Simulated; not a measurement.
## TmMg (Pm-3m): relaxing the cell for a phonon run

Wanted: the relaxed cell of TmMg (Pm-3m).

Program: an electronic-structure code. Level of theory: DFT PBEsol, scalar-relativistic, plane waves, PAW. Results are calculated unless marked as measured.

In doubt: a part-filled 4f shell, where there is one, can sit in one of many states (steps 2, 3, 4, 6, 7), so energies may not be the lowest and differences between runs may mislead; derivatives with an open 4f shell can jump between states (steps 2, 3, 4, 6, 7), which bears on forces and vibrations.

**1. The structure**

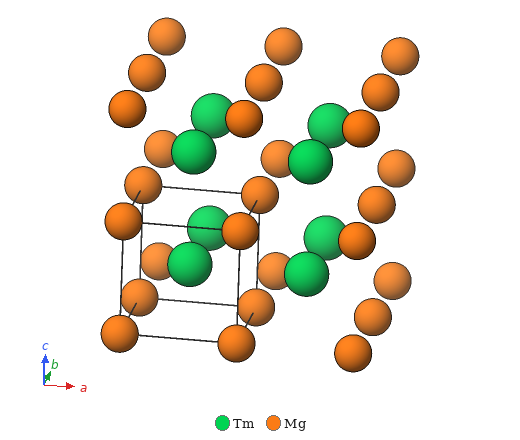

Start, viewed slightly off an axis; thulium green, magnesium orange. 2×2×2 cells are drawn. Some periodic images of atoms are drawn too.

**2. A magnetic order at the starting cell, 2 atoms**

Phonons depend on the magnetic state, so simple orders are compared first, at the starting cell. This run starts ferromagnetic.

Input file input.yaml:

```yaml
crystal:
  lattice:
    - [3.749, 0.0, 0.0]
    - [0.0, 3.749, 0.0]
    - [0.0, 0.0, 3.749]
  atoms:
    - { symbol: Tm, position: [0.5, 0.5, 0.5], spin: 2.0 }
    - { symbol: Mg, position: [0.0, 0.0, 0.0] }
kpoints:
  mp_grid: { grid: [8, 8, 8] }
hamiltonian:
  xc: pbesol
scf:
  occupations: { method: gaussian, width: 0.05 }
  max_iter: 100
output:
  forces: true
  stress: true
  eigenvalues: true
  populations: true
magnetization:
  spin_polarized: true
```

Started as:

```sh
dft run input.yaml --threads 8 --pin off --max-ram 14336MiB --backend cpu --events-out ev --progress --plain --runs-dir out
```

Numbers of over 12 decimals in the logs are rounded to 6 here.

Output:

```text
[...]
k-point 2 ↑: bands = [... 13 lower, 8.3811, 8.4250, 8.4250, 9.0141, 10.2332, 12.5201, 12.5201, 13.9493, ... 1 higher]
  k-point 34 ↓: bands = [... 13 lower, 9.1239, 9.1239, 9.4505, 9.4505, 9.4505, 11.6765, 13.0497, 13.0497, ... 1 higher]
--- Löwdin populations: 2 sites ---
  site symbol       q [e]    m [muB]
     0     Tm     23.9832     1.2002
     1     Mg      8.7940    -0.0046
  spilling = 0.006752 (of n_electrons = 33.000000)
[key lines of the parts left out:]
SCF converged after 20 iterations
Magnetization: 1.1711 μB (17.0855 up, 15.9145 down)
Free energy (F): -14707.667649 eV
Fermi energy:    9.436626 eV
P = ⅓ Tr σ = 1.4185 GPa (14.185 kbar)
```

It took 1.6 s on 8 threads of AMD EPYC 9R45, shared host; peak memory 0.47 GiB.

Numbers from this step:

| Property | Result |
| --- | --- |
| magnetization | 1.171 μB |
| absolute magnetization | 1.377 μB |
| site moments | 1.263, -0.02798 μB |
| pressure | 1.418 GPa |
| volume per atom | 26.35 Å³ |
| gap on the k-mesh | 0 eV |

The cell carries a net spin moment of 1.17 μB and an absolute one of 1.38 μB.

**3. A magnetic order at the starting cell, 4 atoms**

Phonons depend on the magnetic state, so simple orders are compared first, at the starting cell. This run starts antiferromagnetic, q = (0.5, 0.5, 0.5).

System of this step: TmMg (Pm-3m). It takes space group Pm-3m (No. 221, cubic). The conventional cell has a = 3.749 Å, b = 3.749 Å, c = 3.749 Å, α = 90.00°, β = 90.00°, γ = 90.00°. Tm has 8 Mg at 3.25 Å nearest. Nearest to Mg lie 8 Tm at 3.25 Å. Farther neighbours are not listed.

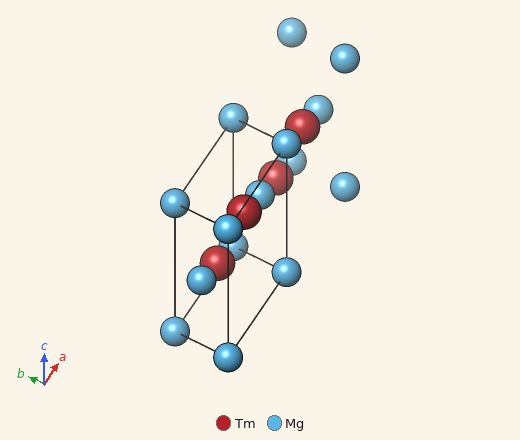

The cell of this step (thulium red, magnesium blue). 2×1×1 cells are drawn. Some periodic images of atoms are drawn too.

input.yaml, the sections that differ from step 2:

```yaml
crystal:
  lattice:
    - [3.749, 3.749, 0.0]
    - [3.749, 0.0, 3.749]
    - [3.749, 0.0, -3.749]
  atoms:
    - { symbol: Tm, position: [0.5, 0.25, 0.75], spin: 2.0 }
    - { symbol: Tm, position: [0.5, 0.75, 0.25], spin: -2.0 }
    - { symbol: Mg, position: [0.0, 0.0, 0.0] }
    - { symbol: Mg, position: [0.0, 0.5, 0.5] }
# kpoints, hamiltonian, scf, output, magnetization: as in step 2
```

Output:

```text
[...]
Crystal: 4 atoms, lattice volume = 105.384 Å³
Basis set: ecut = 420 eV, 2085 PW (Γ), exchange–correlation on 72×72×72 points (8 copies of the dense FFT grid, shifted against one another)
Bands: 42, of which v1, the nominal top of the filled ones, is band 33 counted from 1 (32 counted from 0)
Symmetry: 48 space group operations
[...]
k-point 28 ↓: bands = [... 29 lower, 9.1386, 9.1386, 9.3581, 9.3581, 9.4125, 10.4423, 10.4423, 10.9028, ... 5 higher]
--- Löwdin populations: 4 sites ---
  site symbol       q [e]    m [muB]
     0     Tm     23.9786     1.2913
     1     Tm     23.9786    -1.2913
     2     Mg      8.7922    -0.0000
     3     Mg      8.7922    -0.0000
  spilling = 0.006947 (of n_electrons = 66.000000)
[key lines of the parts left out:]
SCF converged after 29 iterations
Magnetization: 0.0000 μB (33.0000 up, 33.0000 down)
Free energy (F): -29415.340846 eV
Fermi energy:    9.419259 eV
P = ⅓ Tr σ = 1.5108 GPa (15.108 kbar)
```

Elapsed: 10 s, on 8 threads; peak memory 1.2 GiB.

This step gave:

| Property | Result |
| --- | --- |
| absolute magnetization | 2.656 μB |
| site moments | 1.305, -1.305, -5.30e-8, -5.30e-8 μB |
| pressure | 1.511 GPa |

The cell carries a net spin moment of 0.00 μB and an absolute one of 2.66 μB, so the moments cancel.

**4. A magnetic order at the starting cell, 4 atoms (run 2)**

Phonons depend on the magnetic state, so simple orders are compared first, at the starting cell. This run starts antiferromagnetic, q = (0, 0, 0.5).

input.yaml, the sections that differ from step 3:

```yaml
crystal:
  lattice:
    - [3.749, 0.0, 0.0]
    - [0.0, 3.749, 0.0]
    - [0.0, 0.0, 7.498]
  atoms:
    - { symbol: Tm, position: [0.5, 0.5, 0.25], spin: 2.0 }
    - { symbol: Tm, position: [0.5, 0.5, 0.75], spin: -2.0 }
    - { symbol: Mg, position: [0.0, 0.0, 0.0] }
    - { symbol: Mg, position: [0.0, 0.0, 0.5] }
kpoints:
  mp_grid: { grid: [8, 8, 4] }
# hamiltonian, scf, output, magnetization: as in step 3
```

Output:

```text
[...]
Crystal: 4 atoms, lattice volume = 105.384 Å³
Basis set: ecut = 420 eV, 2041 PW (Γ), exchange–correlation on 54×54×108 points (8 copies of the dense FFT grid, shifted against one another)
Bands: 42, of which v1, the nominal top of the filled ones, is band 33 counted from 1 (32 counted from 0)
Symmetry: 16 space group operations
[...]
k-point 74 ↓: bands = [... 29 lower, 8.9809, 9.0800, 9.0987, 9.1050, 9.4447, 9.5105, 9.5122, 10.4805, ... 5 higher]
--- Löwdin populations: 4 sites ---
  site symbol       q [e]    m [muB]
     0     Tm     23.9788     1.2395
     1     Tm     23.9788    -1.2396
     2     Mg      8.7943     0.0000
     3     Mg      8.7943     0.0000
  spilling = 0.006875 (of n_electrons = 66.000000)
[key lines of the parts left out:]
SCF converged after 6 iterations
Magnetization: -0.0000 μB (33.0000 up, 33.0000 down)
Free energy (F): -29415.344517 eV
Fermi energy:    9.421424 eV
P = ⅓ Tr σ = 1.4420 GPa (14.420 kbar)
```

It took 26 s on 8 threads; peak memory 1.9 GiB.

The cell carries a net spin moment of 0.00 μB and an absolute one of 2.64 μB, so the moments cancel.

**5. The orders compared**

An antiferromagnetic start is carried into the relaxation if it ends more than 3 meV per atom below the ferromagnetic start.

Numbers from this step:

* start carried on: antiferromagnetic, q = (0, 0, 0.5)

Orders, by row:

```tsv
starting order	atoms	energy from the first start (meV/atom)	largest moment (μB)	gap on mesh (eV)	net moment of the cell (μB)	order kept
ferromagnetic	2	0	1.26	0	1.17	yes
antiferromagnetic, q = (0.5, 0.5, 0.5)	4	-1.9	1.31	0	0	yes
antiferromagnetic, q = (0, 0, 0.5)	4	-3.2	1.29	0	0	yes
```

The start carried on is the antiferromagnetic, q = (0, 0, 0.5) one.

**6. A coarse first look**

A quick single point on a coarse mesh tells whether the cell has a gap and how far it is from rest, which sets the k mesh and smearing that follow.

input.yaml, as its differences from that of step 4:

```diff
@@ -11,3 +11,3 @@
 kpoints:
-  mp_grid: { grid: [8, 8, 4] }
+  mp_grid: { grid: [6, 6, 4] }
 hamiltonian:
@@ -15,4 +15,4 @@
 scf:
-  occupations: { method: gaussian, width: 0.05 }
-  max_iter: 100
+  occupations: { method: gaussian, width: 0.1 }
+  lower_state_search: "off"
 output:
```

Output:

```text
[...]
Crystal: 4 atoms, lattice volume = 105.384 Å³
Basis set: ecut = 420 eV, 2041 PW (Γ), exchange–correlation on 54×54×108 points (8 copies of the dense FFT grid, shifted against one another)
Bands: 42, of which v1, the nominal top of the filled ones, is band 33 counted from 1 (32 counted from 0)
Symmetry: 16 space group operations
[...]
k-point 29 ↓: bands = [... 29 lower, 8.9764, 9.0938, 9.0938, 9.1136, 9.4381, 9.5095, 9.5095, 10.4816, ... 5 higher]
--- Löwdin populations: 4 sites ---
  site symbol       q [e]    m [muB]
     0     Tm     23.9820     1.2477
     1     Tm     23.9820    -1.2477
     2     Mg      8.7913    -0.0000
     3     Mg      8.7913    -0.0000
  spilling = 0.006870 (of n_electrons = 66.000000)
[key lines of the parts left out:]
SCF converged after 26 iterations
Magnetization: 0.0000 μB (33.0000 up, 33.0000 down)
Free energy (F): -29415.405282 eV
Fermi energy:    9.414783 eV
P = ⅓ Tr σ = 1.4784 GPa (14.784 kbar)
```

Wall time 1.4 s (8 threads); peak memory 0.72 GiB; 8.4 s of CPU time.

Numbers from this step:

| Property | Result |
| --- | --- |
| absolute magnetization | 2.640 μB |
| site moments | 1.292, -1.292, 9.31e-17, -9.59e-17 μB |
| pressure | 1.478 GPa |

The coarse mesh shows no gap and a pressure of 1.5 GPa.

**7. Bringing the structure to rest**

Harmonic phonons are second derivatives at a point where the forces vanish, and they are wanted at zero stress, so atoms and cell are relaxed first.

Input file input.yaml:

```yaml
crystal:
  lattice:
    - [3.749, 0.0, 0.0]
    - [0.0, 3.749, 0.0]
    - [0.0, 0.0, 7.498]
  atoms:
    - { symbol: Tm, position: [0.5, 0.5, 0.25], spin: 1.42 }
    - { symbol: Tm, position: [0.5, 0.5, 0.75], spin: -1.42 }
    - { symbol: Mg, position: [0.0, 0.0, 0.0] }
    - { symbol: Mg, position: [0.0, 0.0, 0.5] }
kpoints:
  mp_grid: { grid: [12, 12, 6] }
hamiltonian:
  xc: pbesol
scf:
  occupations: { method: gaussian, width: 0.1 }
output:
  forces: true
  stress: true
  eigenvalues: true
  populations: true
  write_density: true
  write_potential: true
  elf: true
  volumetric_format: npy
magnetization:
  spin_polarized: true
relax:
  adjacent_minimum: "off"
  f_tol: 0.005
  max_steps: 80
  cell: { stress_tol: 0.05 }
```

Output:

```text
Warning: where an SCF of this run starts from atoms to list the orders of its open shells, Tm (site 0, from 0) starts with 1.50 μB on its 4f shell, in the place of the 1.42 μB that the deck gives it: an open f shell starts with all that it can hold by Hund's first rule. To start from spheres of the given moment, type scf.initial_density.shell_occupations: []
[...]
Crystal: 4 atoms, lattice volume = 105.384 Å³
Basis set: ecut = 420 eV, 2041 PW (Γ), exchange–correlation on 54×54×108 points (8 copies of the dense FFT grid, shifted against one another)
Bands: 42, of which v1, the nominal top of the filled ones, is band 33 counted from 1 (32 counted from 0)
Symmetry: 16 space group operations
[...]
k-points: 112 of 864
[...]
Starting moments: Σ|m| = 2.84 μB on 2 of 4 sites
[...]
SCF iter  14: F=-29415.400618 eV  HF=-29415.400618 eV  |F-HF|=2.06e-8  |Δ(HF+E_count)|=   3.78e-9  Δρ=3.67e-6 (↑3.67e-6 ↓3.67e-6)  dr2=2.08e-8  dr2_m=6.27e-9  M=0.000 μB ∫|m|=2.645 μB  ethr=1.00e-12  ⟨swp⟩=13.6  Hψ=37677  notcnv=0
SCF 1 converged in 14 iterations: F = -29415.400618 eV  dr2 = 2.08e-8
[...]
relax step   1: F+E_penalty+E_count = -29415.40061775 eV  Δ(F+E_penalty+E_count) = +0.000e0 eV  max|allowed force component| = 2.035e-28 eV/Å  Δτ_max = 0.0000 Å  P = +1.515 GPa  Ω = 105.384 Å³  (14 SCF iters, dr2 threshold 1.00e-7 eV, accepted)
Crystal: 4 atoms, lattice volume = 109.426 Å³
Basis set: ecut = 420 eV, 2089 PW (Γ), exchange–correlation on 54×54×108 points (8 copies of the dense FFT grid, shifted against one another)
[...]
SCF iter  11: F=-29415.421162 eV  HF=-29415.421162 eV  |F-HF|=2.28e-7  |Δ(HF+E_count)|=   1.91e-7  Δρ=1.13e-5 (↑1.13e-5 ↓1.13e-5)  dr2=2.19e-7  dr2_m=6.23e-8  M=0.000 μB ∫|m|=2.632 μB  ethr=7.83e-11  ⟨swp⟩=12.4  Hψ=48876  notcnv=0
SCF 2 converged in 11 iterations: F = -29415.421162 eV  dr2 = 2.19e-7
relax step   2: F+E_penalty+E_count = -29415.42116193 eV  Δ(F+E_penalty+E_count) = -2.054e-2 eV  max|allowed force component| = 3.155e-30 eV/Å  Δτ_max = 0.0000 Å  P = +0.213 GPa  Ω = 109.426 Å³  energy of the carried Pulay correction = -7.809e-4 eV  (11 SCF iters, dr2 threshold 4.00e-7 eV, accepted)
Crystal: 4 atoms, lattice volume = 110.117 Å³
Basis set: ecut = 420 eV, 2153 PW (Γ), exchange–correlation on 54×54×108 points (8 copies of the dense FFT grid, shifted against one another)
[...]
SCF iter   8: F=-29415.421522 eV  HF=-29415.421522 eV  |F-HF|=1.02e-7  |Δ(HF+E_count)|=   5.12e-9  Δρ=8.08e-6 (↑8.08e-6 ↓8.08e-6)  dr2=1.13e-7  dr2_m=2.90e-8  M=0.000 μB ∫|m|=2.630 μB  ethr=9.44e-12  ⟨swp⟩=10.3  Hψ=44438  notcnv=0
SCF 3 converged in 8 iterations: F = -29415.421522 eV  dr2 = 1.13e-7
relax step   3: F+E_penalty+E_count = -29415.42152206 eV  Δ(F+E_penalty+E_count) = -3.601e-4 eV  max|allowed force component| = 1.585e-30 eV/Å  Δτ_max = 0.0000 Å  P = +0.013 GPa  Ω = 110.117 Å³  energy of the carried Pulay correction = -9.096e-4 eV  (8 SCF iters, dr2 threshold 1.17e-7 eV, accepted)
[...]
SCF iter  13: F=-29415.422514 eV  HF=-29415.422514 eV  |F-HF|=0.00e0  |Δ(HF+E_count)|=    0.00e0  Δρ=4.30e-8 (↑4.30e-8 ↓4.30e-8)  dr2=3.17e-12  dr2_m=8.52e-13  M=0.000 μB ∫|m|=2.629 μB  ethr=1.00e-12  ⟨swp⟩=5.9  Hψ=26750  notcnv=0
SCF 4 converged in 13 iterations: F = -29415.422514 eV  dr2 = 3.17e-12
relax step   4: F+E_penalty+E_count = -29415.42251438 eV  Δ(F+E_penalty+E_count) = -9.923e-4 eV  max|allowed force component| = 2.488e-29 eV/Å  Δτ_max = 0.0000 Å  P = +0.018 GPa  Ω = 110.117 Å³  stress off target by 2.06e-2 GPa  SCF on the basis re-selected at this cell (its energy is not comparable with the rows above)  (13 SCF iters)
basis re-selected at this cell: Δ(F+E_penalty+E_count) = -9.923e-4 eV, ΔP = +0.005 GPa vs the last step (what re-selecting the basis moved, of the pressure what is left beyond the Pulay correction that the steps carried, after the strain that the cell walked since its last selection, with what the two solves' SCF thresholds leave and, on support functions, any second-order correction that the steps lacked; it is no m [...]
SCF converged after 13 iterations
Magnetization: 0.0000 μB (33.0000 up, 33.0000 down)
Absolute magnetization: 2.6228 μB (∫|ρ↑−ρ↓|, with the PAW one-centre terms)
[...]
Per-site moments (μB) at R_I (Å): [(1.281354, 1.359030), (-1.281354, 1.359030), (9.231478781014233e-17, 1.359030), (-9.989247437947031e-17, 1.359030)]
Free energy (F): -29415.422514 eV
[...]
Internal energy: -29415.303795 eV  (E = F + TS)
E sigma→0 (E₀):  -29415.363155 eV
Entropy (-TS):   -0.118720 eV (-29.680 meV/atom)
Fermi energy:    8.928413 eV
[...]
--- Stress (GPa, compression-positive) ---
        0.020585       0.000000       0.000000
        0.000000       0.020585       0.000000
        0.000000       0.000000       0.013886
  P = ⅓ Tr σ = 0.0184 GPa (0.184 kbar)
--- Band table (eV; the first three rows and the last of 224) ---
  k-point 0 ↑: bands = [... 29 lower, 8.6361, 8.8618, 8.9046, 8.9046, 9.3764, 9.3782, 10.3451, 11.2543, ... 5 higher]
  k-point 1 ↑: bands = [... 29 lower, 8.6353, 8.8582, 8.9040, 8.9040, 9.3207, 9.4292, 10.2590, 11.3373, ... 5 higher]
  k-point 2 ↑: bands = [... 29 lower, 8.6338, 8.8520, 8.9030, 8.9030, 9.0710, 9.5776, 10.0475, 11.5806, ... 5 higher]
  k-point 111 ↓: bands = [... 29 lower, 8.5027, 8.6128, 8.6128, 8.6290, 8.9486, 9.0148, 9.0148, 9.9203, ... 5 higher]
--- Relaxed structure (3 steps of the walk, 3 accepted, 1 SCFs on fresh bases) ---
  F+E_penalty+E_count = -29415.42251438 eV   max|allowed force component| = 2.488e-29 eV/Å   (the final SCF, on the basis selected at the relaxed cell)
  cell:  # Å, volume = 110.1167 Å³
    - [3.804702, 0, 0.0]
    - [0, 3.804702, 0.0]
    - [0.0, 0.0, 7.606974]
  atoms:
    - { symbol: Tm, position: [0.5, 0.5, 0.250000] }
    - { symbol: Tm, position: [0.5, 0.5, 0.75] }
    - { symbol: Mg, position: [0, 0, 0.0] }
    - { symbol: Mg, position: [0, 0, 0.5] }
--- Löwdin populations: 4 sites ---
  site symbol       q [e]    m [muB]
     0     Tm     23.9453     1.2404
     1     Tm     23.9453    -1.2404
     2     Mg      8.8129     0.0000
     3     Mg      8.8129     0.0000
  spilling = 0.007327 (of n_electrons = 66.000000)
```

The job ended after 14 s (8 threads; peak memory 1.1 GiB; 98 s of CPU time).

Step by step:

```tsv
step	energy less that of the first step (eV)	largest force component (eV/Å)	pressure (GPa)	volume (Å³)
1	0.0000	0.0000	1.52	105.38
2	-0.0205	0.0000	0.21	109.43
3	-0.0209	0.0000	0.01	110.12
4*	-0.0219	0.0000	0.02	110.12
```

Relaxation steps marked * repeat the geometry before them on a plane-wave basis chosen anew for their cell, so energy and pressure can jump there.

The run keeps the 16 symmetry operations that it works with, so distortions that break them were not tested.

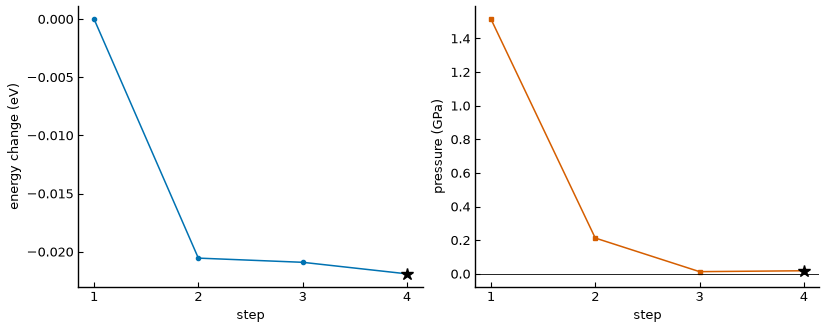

Energy and pressure along the relaxation. Stars mark steps on a basis chosen anew.

```tsv
cell as run	before	after	change
a (Å)	3.749	3.805	+1.5 %
b (Å)	3.749	3.805	+1.5 %
c (Å)	7.498	7.607	+1.5 %
volume (Å³/atom)	26.35	27.53	+4.5 %
```

The relaxed structure:

```cif
data_structure
_symmetry_space_group_name_H-M 'P 1'
_symmetry_Int_Tables_number 1
_cell_length_a 3.8047
_cell_length_b 3.8047
_cell_length_c 7.6070
_cell_angle_alpha 90.000
_cell_angle_beta 90.000
_cell_angle_gamma 90.000
_cell_volume 110.12
loop_
_atom_site_label
_atom_site_type_symbol
_atom_site_fract_x
_atom_site_fract_y
_atom_site_fract_z
_atom_site_occupancy
Tm1 Tm 0.50000 0.50000 0.25000 1
Tm2 Tm 0.50000 0.50000 0.75000 1
Mg3 Mg 0.00000 0.00000 0.00000 1
Mg4 Mg 0.00000 0.00000 0.50000 1
```

Numbers from this step:

```yaml
absolute_magnetization: 2.623 μB
site_moments: 1.281, -1.281, 9.23e-17, -9.99e-17 μB
pressure: 0.01835 GPa
volume_per_atom: 27.53 Å³
```

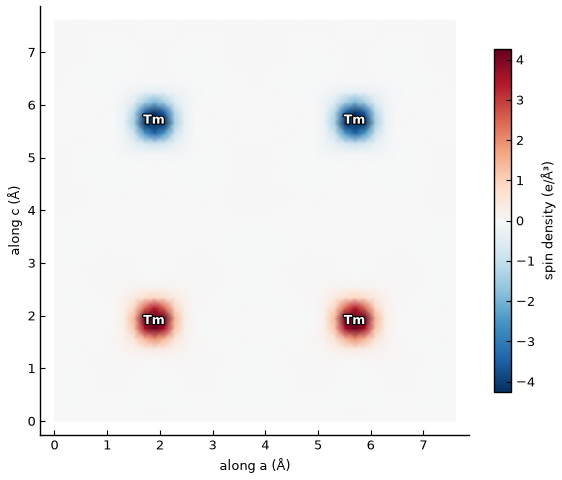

Spin density in the ac plane at fractional y = 0.500, with atoms of Tm within 0.2 Å of it.

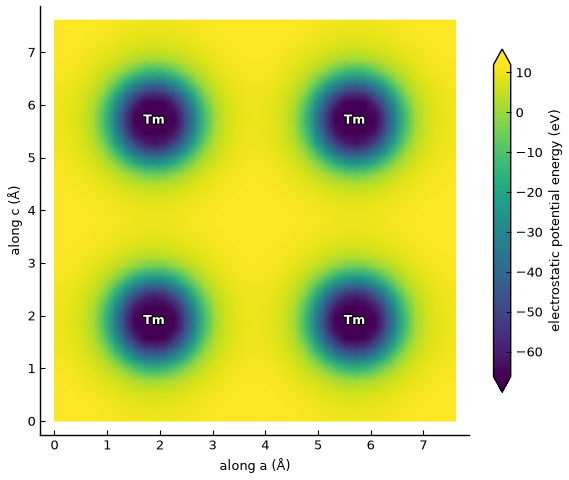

Electrostatic potential energy in the ac plane at fractional y = 0.500, with atoms of Tm within 0.2 Å of it. With pseudopotentials it is smooth inside the atoms' cores, unlike the true potential.

(Continued in part 2 of 2.)

[Logs are printed without paths, hosts, clocks, repeated set-up lines and the standing remarks that a program may print on its own settings, such as how far it seeks lower states.]

[Hosts, paths, dates, database ids (printed as entryN), source tags and the programs' standing remarks are cut or masked in the printed files.]
